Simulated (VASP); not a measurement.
# LaSi3Ru: structure and properties in VASP

Aim: relax LaSi3Ru with SCAN, compute its properties on that cell and hold them against experiment. The steps: relaxing cell and atoms (SCAN), second relaxation, density, ELF and potential (SCAN), band structure (SCAN), total and projected DOS (SCAN), vibrations at Γ (SCAN) and optical spectrum (SCAN). The start is a computed cell from the Materials Project.

Program: VASP 6.6.1. Level of theory: SCAN; plane waves and PAW (La, Si, Ru_pv). Results are calculated unless marked as measured.

The experiments to compare with:

For LaRuSi3, BaNiSn3-type tetragonal (arc melted, annealed at 900 C), “Signatures of spin-glass behavior in the induced magnetic moment system PrRuSi3” (2014, arxiv:1407.5209) gives, by powder X-ray diffraction, Rietveld: lattice constant a 4.263 ± 0.001 Å; lattice constant c 9.944 ± 0.001 Å.

Report form: the programs' logs are mostly left out.

## Step 1: Set-up

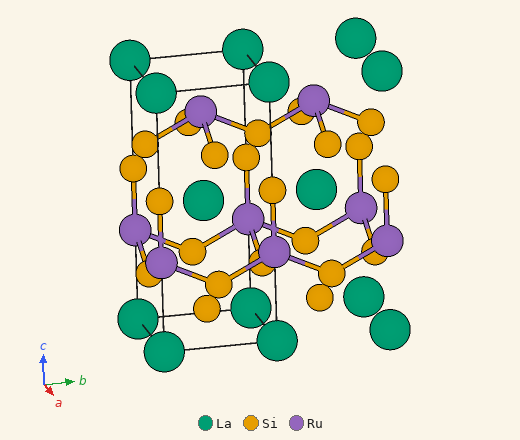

The cell as given, slightly off an axis (lanthanum teal, silicon orange, ruthenium purple). 1×2×1 cells are drawn. This picture shows the conventional cell, with its axes. Some periodic images of atoms are drawn too.

As a file:

```cif
data_structure
_symmetry_space_group_name_H-M 'I4mm'
_symmetry_Int_Tables_number 107
_cell_length_a 4.2655
_cell_length_b 4.2655
_cell_length_c 9.9645
_cell_angle_alpha 90.000
_cell_angle_beta 90.000
_cell_angle_gamma 90.000
_cell_volume 181.29
loop_
_atom_site_label
_atom_site_type_symbol
_atom_site_symmetry_multiplicity
_atom_site_Wyckoff_symbol
_atom_site_fract_x
_atom_site_fract_y
_atom_site_fract_z
_atom_site_occupancy
La1 La 2 a 0.00000 0.00000 0.00071 1
Si1 Si 2 a 0.50000 0.50000 0.08227 1
Si2 Si 4 b 0.50000 0.00000 0.23934 1
Ru1 Ru 2 a 0.00000 0.00000 0.34435 1
```

## Step 2: Relaxing cell and atoms (SCAN)

The start need not lie at this functional's minimum. ISIF = 3 frees volume, shape and positions, and EDIFFG sets the threshold on forces and stress at which the search stops. SCAN adds the kinetic-energy density; it is numerically more delicate than r2SCAN.

INCAR

```
SYSTEM = LaSi3Ru
PREC = Accurate
ENCUT = 400
EDIFF = 1E-06
NELM = 100
ISMEAR = 0
SIGMA = 0.05
LREAL = .FALSE.
ALGO = Normal
METAGGA = SCAN
LASPH = .TRUE.
NBANDS = 24
LORBIT = 11
LWAVE = .FALSE.
LCHARG = .FALSE.
KPAR = 4
IBRION = 2
NSW = 60
ISIF = 3
EDIFFG = -0.01
```

POSCAR

```
LaSi3Ru
1.0
    0.0000000000     -4.2654573200      0.0000000000
   -4.2654573200      0.0000000000      0.0000000000
    2.1327286600     -2.1327286600     -4.9822326100
La Si Ru
1 3 1
Direct
    0.9992937100      0.0007062900      0.0014125800
    0.4177275300      0.5822724700      0.1645449400
    0.2606647200      0.2393352800      0.4786705600
    0.7606647200      0.7393352800      0.4786705600
    0.6556503100      0.3443496900      0.6886993800
```

KPOINTS

```
Automatic mesh
0
Gamma
6 6 6
0 0 0
```

Potentials, in the order of the species: La, Si and Ru_pv (PBE family, release 64).

Command:

```bash
mpirun -np 4 vasp_std
```

It took 4.2 min on 4 MPI ranks of Intel Xeon 6975P-C (Granite Rapids), shared host; peak memory 0.92 GiB.

This run has no spin polarisation. Its electron count is odd, so without a moment it is a metal by construction. The k-mesh is coarse for a metal. The PAW data sets were made with PBE, which is usual practice but a small mismatch for other functionals. The run keeps the 8 symmetry operations of its start, so it cannot find a distortion of lower symmetry.

Relaxation path:

```csv
step,energy less that of the first step (eV),largest force (eV/Å),pressure (GPa),volume (Å³)
1,0.0000,0.0603,-1.72,90.65
2,0.0021,0.1388,2.20,88.12
3,-0.0068,0.0512,0.08,89.45
4,-0.0068,0.0494,0.03,89.48
5,-0.0074,0.0274,0.02,89.45
6,-0.0075,0.0267,0.00,89.42
7,-0.0075,0.0283,0.01,89.42
8,-0.0075,0.0289,0.01,89.43
9,-0.0075,0.0266,0.01,89.42
10,-0.0076,0.0142,0.00,89.43
11,-0.0076,0.0133,-0.01,89.44
12,-0.0076,0.0045,0.00,89.43
```

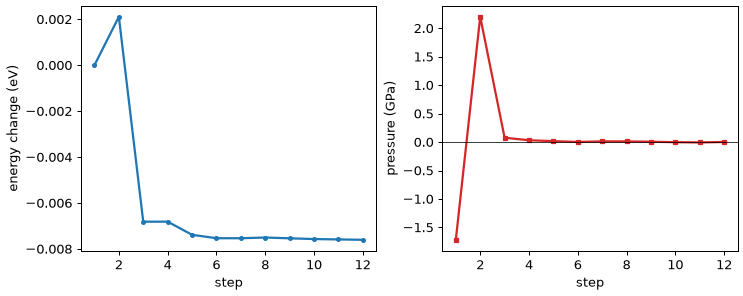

Energy and pressure along the relaxation.

```csv
"conventional cell, symmetrised",before,after,change
a (Å),4.265,4.237,-0.7 %
b (Å),4.265,4.237,-0.7 %
c (Å),9.964,9.964,-0.0 %
volume (Å³/atom),18.13,17.89,-1.3 %
```

The relaxed structure:

```xyz
5
Lattice="0.0000 -4.2367 0.0000 -4.2367 0.0000 0.0000 2.1183 -2.1183 -4.9821" Properties=species:S:1:pos:R:3 pbc="T T T"
La    0.0000   -4.2367   -0.0137
Si   -2.1183   -2.1183   -0.8174
Si    0.0000   -2.1183   -2.3815
Si   -2.1183   -4.2367   -2.3815
Ru    0.0000   -4.2367   -3.4333
```

Numbers from this step:

| Property | Result |
| --- | --- |
| electrons | 37 |
| bands | 24 |
| irreducible k-points | 30 |
| symmetry operations | 8 |
| free energy (TOTEN) | -111.6688 eV |
| energy at zero smearing | -111.6679 eV |
| Fermi energy | 9.552 eV |
| pressure | 0.001477 GPa |
| metallic | yes |
| SCF cycles over all ionic steps | 90 |

It ends with a largest force of 0.004 eV/Å and a pressure of 0.00 GPa.

## Step 3: Second relaxation

A relaxation keeps the plane waves of the cell it began with, so it is repeated from the new cell, on a basis made for it.

INCAR is that of step 2.

POSCAR

```
LaSi3Ru
1.0
    0.0000000000     -4.2366852183      0.0000000000
   -4.2366852183      0.0000000000      0.0000000000
    2.1183426092     -2.1183426092     -4.9820711480
La Si Ru
1 3 1
Direct
    0.9986205892      0.0013794108      0.0027588217
    0.4179643450      0.5820356550      0.1640713099
    0.2609916021      0.2390083979      0.4780167958
    0.7609916021      0.7390083979      0.4780167958
    0.6554328516      0.3445671484      0.6891342968
```

KPOINTS is that of step 2.

Command:

```bash
mpirun -np 4 vasp_std
```

Run time: 54 s. Hardware: 4 MPI ranks; peak memory 0.87 GiB.

Little changed from the start: no atom moved by 0.005 Å and no cell edge by 0.1 %.

Numbers from this step:

| Property | Result |
| --- | --- |
| free energy (TOTEN) | -111.6675 eV |
| energy at zero smearing | -111.6666 eV |
| pressure | 0.003397 GPa |
| SCF cycles over all ionic steps | 17 |

It ends with a largest force of 0.005 eV/Å and a pressure of 0.00 GPa. The volume moved by under 0.01 %: the run met its threshold at the first step.

## Step 4: Density, ELF and potential (SCAN)

The relaxed cell gets a fresh self-consistent run, on a basis set for its own volume, to fix the density and to check the remaining stress.

Edit INCAR of step 3 so:

```diff
@@ -14,7 +14,5 @@
 LWAVE = .FALSE.
-LCHARG = .FALSE.
-KPAR = 4
-IBRION = 2
-NSW = 60
-ISIF = 3
-EDIFFG = -0.01
+LCHARG = .TRUE.
+ISIF = 2
+LELF = .TRUE.
+LVHAR = .TRUE.
```

POSCAR is that of step 3.

KPOINTS is that of step 3.

Command:

```bash
mpirun -np 4 vasp_std
```

Wall time 42 s (4 MPI ranks); peak memory 0.59 GiB; 2.7 min of CPU time.

Numbers from this step:

```yaml
scf_cycles: 17
```

Valence electrons inside each PAW sphere by angular momentum. Sphere charges, by row:

```csv
atom,s (e),p (e),d (e),f (e),tot (e)
La1,2.012,5.662,0.753,0.143,8.569
Si2,0.785,0.874,0,0,1.658
Si3,0.775,0.842,0,0,1.616
Si4,0.775,0.842,0,0,1.616
Ru5,0.39,6.319,6.262,0,12.97
```

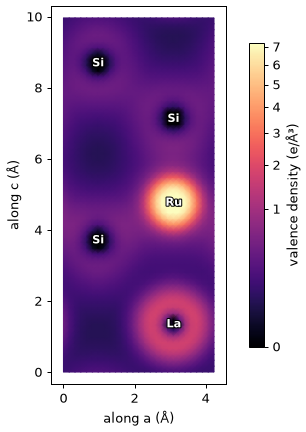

Valence density in the ac plane of the conventional cell at fractional y = 0.000, with atoms of La and Si and Ru within 0.2 Å of it. It is the smooth field of the valence electrons, not physical close to the nuclei. The map starts off the cell's origin, so that atoms lie inside it. The colour scale is stretched toward low values.

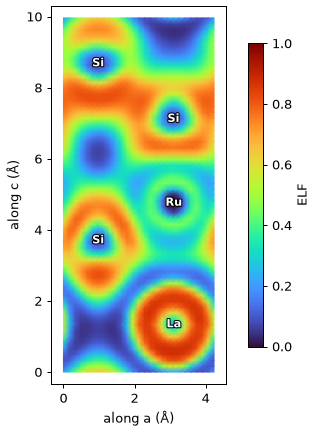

ELF in the ac plane of the conventional cell at fractional y = 0.000, with atoms of La and Si and Ru within 0.2 Å of it. It is the smooth field of the valence electrons, not physical close to the nuclei. The map starts off the cell's origin, so that atoms lie inside it.

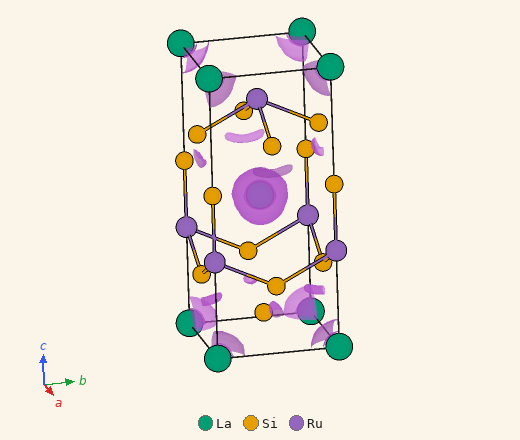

Surface of ELF = 0.8.

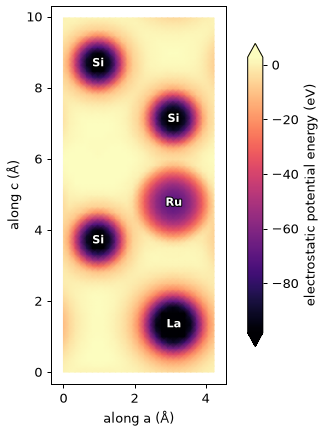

Electrostatic potential energy in the ac plane of the conventional cell at fractional y = 0.000, with atoms of La and Si and Ru within 0.2 Å of it. With pseudopotentials it is smooth inside the atoms' cores, unlike the true potential. The map starts off the cell's origin, so that atoms lie inside it.

In this run the pressure is 0.00 GPa, small enough to go on.

## Step 5: Band structure (SCAN)

Levels along the symmetry lines show where the bands peak and cross; KPOINTS_OPT computes them in the converged potential.

Edit INCAR of step 4 so:

```diff
@@ -11,8 +11,6 @@
 LASPH = .TRUE.
-NBANDS = 24
+NBANDS = 33
 LORBIT = 11
 LWAVE = .FALSE.
-LCHARG = .TRUE.
-ISIF = 2
-LELF = .TRUE.
-LVHAR = .TRUE.
+LCHARG = .FALSE.
+KPAR = 4
```

POSCAR is that of step 4.

KPOINTS is that of step 4.

KPOINTS_OPT

```
Line mode
16
Line-mode
Reciprocal
  0.00000000   0.00000000   0.00000000 GAMMA
 -0.50000000  -0.50000000   0.00000000 X

 -0.50000000  -0.50000000   0.00000000 X
 -0.40960539  -0.59039461   0.09039461 Y

 -0.40960539  -0.59039461   0.09039461 Y
  0.00000000  -0.59039461   0.29519731 S

  0.00000000  -0.59039461   0.29519731 S
  0.00000000   0.00000000   0.00000000 GAMMA

  0.00000000   0.00000000   0.00000000 GAMMA
  0.00000000   0.00000000  -0.50000000 Z

  0.00000000   0.00000000  -0.50000000 Z
  0.00000000  -0.40960539  -0.29519731 S1

  0.00000000  -0.40960539  -0.29519731 S1
  0.00000000  -0.50000000   0.00000000 N

  0.00000000  -0.50000000   0.00000000 N
 -0.50000000  -0.50000000  -0.25000000 P

 -0.50000000  -0.50000000  -0.25000000 P
 -0.40960539  -0.40960539  -0.50000000 Y1

 -0.40960539  -0.40960539  -0.50000000 Y1
  0.00000000   0.00000000  -0.50000000 Z

 -0.50000000  -0.50000000   0.00000000 X
 -0.50000000  -0.50000000  -0.25000000 P
```

Command:

```bash
mpirun -np 4 vasp_std
```

It took 2 min on 4 MPI ranks; peak memory 1 GiB.

Spin-orbit coupling is off here; with elements this heavy it splits and shifts levels by tenths of an eV or more. The cell is typed on its shortest vectors, so the axes of tensors and the coordinates of k-points follow the printed cell and not the standard setting.

This step gave:

| Property | Result |
| --- | --- |
| SCF cycles | 15 |
| bands | 33 |
| pressure | 0.01170 GPa |

The electronic bands at the labelled points (eV, zero at the Fermi level; # counts the bands kept):

```csv
point,#9,#10,#11,#12,#13,#14,#15,#16
Γ,-1.80,-0.79,-0.79,0.67,0.67,1.92,2.80,2.96
X,-2.08,-2.07,-1.40,-1.00,2.64,2.80,3.16,3.35
Y,-1.82,-1.59,-1.23,-0.85,2.37,2.84,3.05,3.26
S,-1.97,-1.65,-0.67,0.37,1.51,2.56,2.93,3.07
Γ,-1.80,-0.79,-0.79,0.67,0.67,1.92,2.80,2.96
Z,-1.80,-1.68,0.40,1.30,1.30,2.06,2.17,2.68
S1,-1.97,-1.65,-0.67,0.37,1.51,2.56,2.93,3.07
N,-1.84,-1.52,-1.01,0.03,0.80,2.32,2.80,3.18
P,-1.90,-1.80,-1.80,-1.24,2.19,2.98,2.98,3.34
Y1,-1.82,-1.59,-1.23,-0.85,2.37,2.84,3.05,3.26
Z,-1.80,-1.68,0.40,1.30,1.30,2.06,2.17,2.68
jump to X,-2.08,-2.07,-1.40,-1.00,2.64,2.80,3.16,3.35
P,-1.90,-1.80,-1.80,-1.24,2.19,2.98,2.98,3.34
```

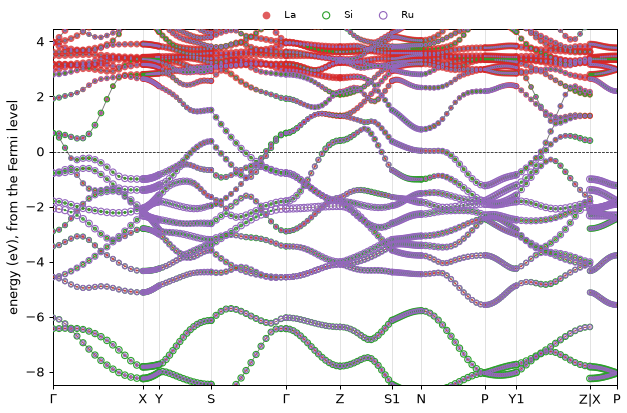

Electronic bands along the path; dots are coloured as in the legend, and their area grows with the weight.

There is no gap at this level.

## Step 6: Total and projected DOS (SCAN)

Here the states are counted by energy and projected on the atoms. The mesh is finer than in the run before.

Edit INCAR of step 5 so:

```diff
@@ -5,3 +5,3 @@
 NELM = 100
-ISMEAR = 0
+ISMEAR = -5
 SIGMA = 0.05
@@ -16 +16,2 @@
 KPAR = 4
+NEDOS = 2001
```

POSCAR is that of step 5.

KPOINTS

```
Automatic mesh
0
Gamma
9 9 9
0 0 0
```

Command:

```bash
mpirun -np 4 vasp_std
```

It took 76 s on 4 MPI ranks; peak memory 1.1 GiB; 5 min of CPU time.

With tetrahedra the forces and stress of a metal are not exact derivatives of the energy.

This step gave:

```yaml
irreducible_k_points: 75
free_energy_toten: -111.6616 eV
fermi_energy: 9.601 eV
pressure: -0.05590 GPa
dos_at_the_fermi_level: 1.850 states/eV/cell
```

The density of states has structure finer than the step of the table below, so its rows give means over 1 eV, whole bins alone (the curve runs from -12.0 to 3.15 eV). Peaks (eV: height): total -3.9: 6.09, -2.0: 7.99, -1.5: 5.61, 2.9: 9.63; Ru d -3.9: 1.81, -3.5: 1.99, -2.0: 3.83, -1.5: 2.05; Si p -4.4: 0.891, -4.0: 1.09, -3.5: 0.842, -2.0: 0.734; La d -2.0: 0.339, -0.9: 0.388, 2.9: 0.922, 3.1: 0.774.

States under -12.0 eV and over 3.1 eV are left out. Table of density of states by energy, zero at the Fermi level; means over each step; values in states/eV/cell:

```csv
energy (eV),total,Ru d,Si p,La f,La d,Si s
-11,0.609,0.00378,0.0109,7.0e-5,0.00141,0.214
-10,1.16,0.0221,0.0408,5.0e-4,0.00986,0.401
-9,0.468,0.0141,0.0216,3.8e-4,0.00599,0.155
-8,1.47,0.0757,0.0613,0.00197,0.0215,0.494
-7,1.53,0.131,0.0699,0.00459,0.0277,0.507
-6,0.749,0.0905,0.0332,0.00381,0.0106,0.253
-5,1.35,0.257,0.267,0.00404,0.0244,0.0285
-4,3.50,1.08,0.608,0.0116,0.0890,0.0523
-3,3.22,1.22,0.463,0.0126,0.0904,0.0442
-2,4.60,2.05,0.479,0.0296,0.188,0.0561
-1,3.30,1.05,0.374,0.0487,0.211,0.0609
0,1.81,0.447,0.213,0.0612,0.122,0.0566
1,1.61,0.282,0.197,0.119,0.153,0.0430
2,2.25,0.246,0.178,0.423,0.292,0.0749
```

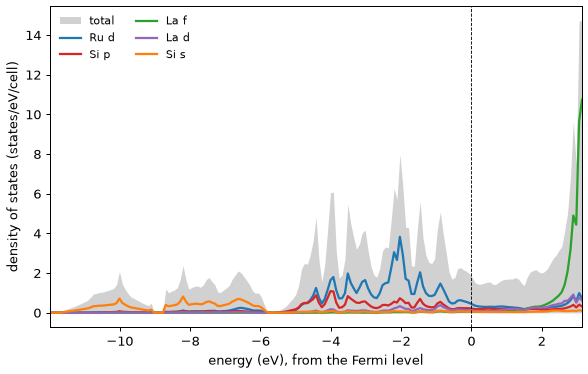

Density of states against energy.

Force by atom:

```csv
atom,x (eV/Å),y (eV/Å),z (eV/Å),size
La1,0.0000,0.0000,0.0515,0.0515
Si2,0.0000,0.0000,-0.0089,0.0089
Si3,0.0000,0.0000,-0.0240,0.0240
Si4,0.0000,0.0000,-0.0240,0.0240
Ru5,0.0000,0.0000,0.0053,0.0053
```

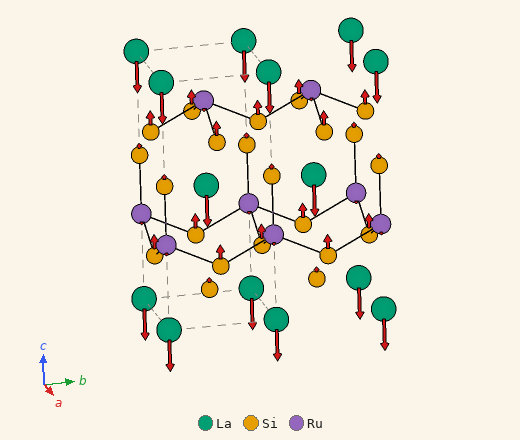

Force as arrows, the longest 0.0515 eV/Å. 1×2×1 conventional cells are drawn. Some periodic images of atoms are drawn too.

The finer mesh and the other smearing move the Fermi level by +0.05 eV from the 6×6×6 run, a small shift, which tests the Fermi level alone. Of the states within 0.3 eV of the Fermi level, the largest shares in the PAW spheres are Ru d 25 %, Si p 12 % and La d 6 %. The rest lies in smaller channels or between the spheres.

## Step 7: Vibrations at Γ (SCAN)

Zone-centre modes test whether the atoms sit at a minimum within this cell. IBRION = 6 takes the force constants from differences of forces between displaced cells, so the forces must be tight.

INCAR

```
SYSTEM = LaSi3Ru
PREC = Accurate
ENCUT = 400
EDIFF = 1E-08
NELM = 100
ISMEAR = 1
SIGMA = 0.2
LREAL = .FALSE.
ALGO = Normal
METAGGA = SCAN
LASPH = .TRUE.
NBANDS = 24
LORBIT = 11
LWAVE = .FALSE.
LCHARG = .FALSE.
KPAR = 4
IBRION = 6
NFREE = 2
POTIM = 0.015
ISIF = 2
NSW = 1
```

POSCAR is that of step 6.

KPOINTS

```
Automatic mesh
0
Gamma
8 8 8
0 0 0
```

Command:

```bash
mpirun -np 4 vasp_std
```

The job ended after 22 min (4 MPI ranks; peak memory 2.1 GiB; 86 min of CPU time).

The last energy, forces, stress and levels in OUTCAR belong to the last displaced cell, not to the cell of POSCAR.

This step gave:

```
bands                     : 24
irreducible k-points      : 59
pressure of the cell      : -0.1387 GPa
largest force of the cell : 0.06120 eV/Å
```

The modes at Γ (shares of kinetic energy by element, %) (negative means imaginary):

```csv
mode,frequency (cm⁻¹),symmetry,La %,Si %,Ru %
1,-8.7,acoustic,45,28,27
2,-8.7,acoustic,45,28,27
3,-3.4,acoustic,43,26,30
4,139.4,E,45,29,26
5,139.4,E,45,29,26
6,151.7,A1,54,15,31
7,182.9,E,0,72,28
8,182.9,E,0,72,28
9,250.0,E,10,90,0
10,250.0,E,10,90,0
11,290.2,B,0,100,0
12,335.2,A1,0,77,23
13,344.7,A1,2,82,16
14,393.5,E,0,81,19
15,393.5,E,0,81,19
```

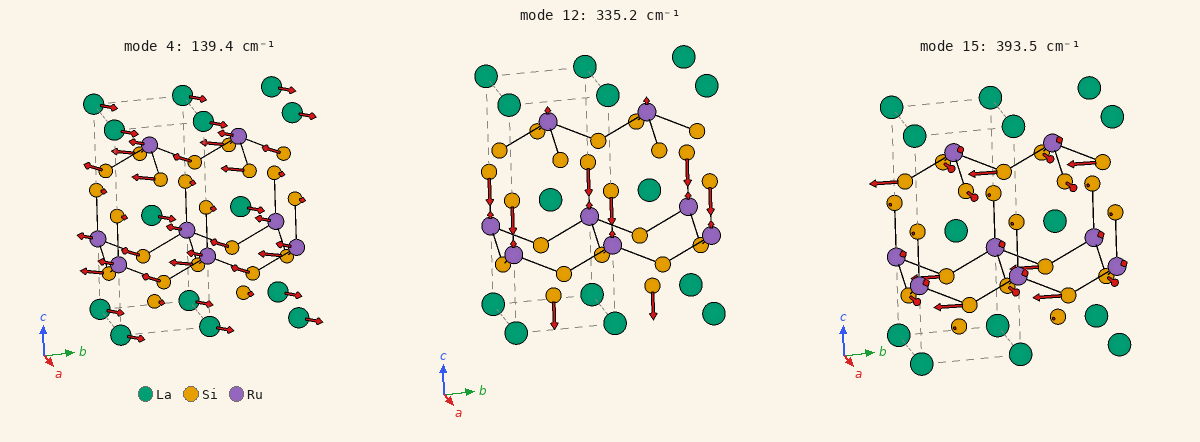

Displacement patterns of modes 4, 12 and 15 at Γ; arrows are exaggerated. 1×2×1 conventional cells are drawn. Some periodic images of atoms are drawn too.

The three acoustic modes lie within 8.7 cm⁻¹ of zero, and all others are real. By the characters of their eigenvectors the optical modes sort into (cm⁻¹) Raman active: E 139, A1 152, E 183, E 250, B 290, A1 335, A1 345, E 394; infrared active: E 139, A1 152, E 183, E 250, A1 335, A1 345, E 394. B labels carry no number here, since it depends on the setting of the axes.

(Continued in part 2 of 2.)

[Lines on the potential files, build, host, timing and source positions are cut from VASP's logs without a mark.]

[Logs are printed without paths, hosts, clocks, repeated set-up lines and the standing remarks that a program may print on its own settings, such as how far it seeks lower states.]

[Hosts, paths, dates, database ids (printed as entryN), source tags and the programs' standing remarks are cut or masked in the printed files.]

[A measured line is paired with the nearest computed mode of its activity, which favours agreement.]

[In band tables of VASP the shares of atoms and orbitals are scaled to a sum of 1 inside the atoms' spheres.]
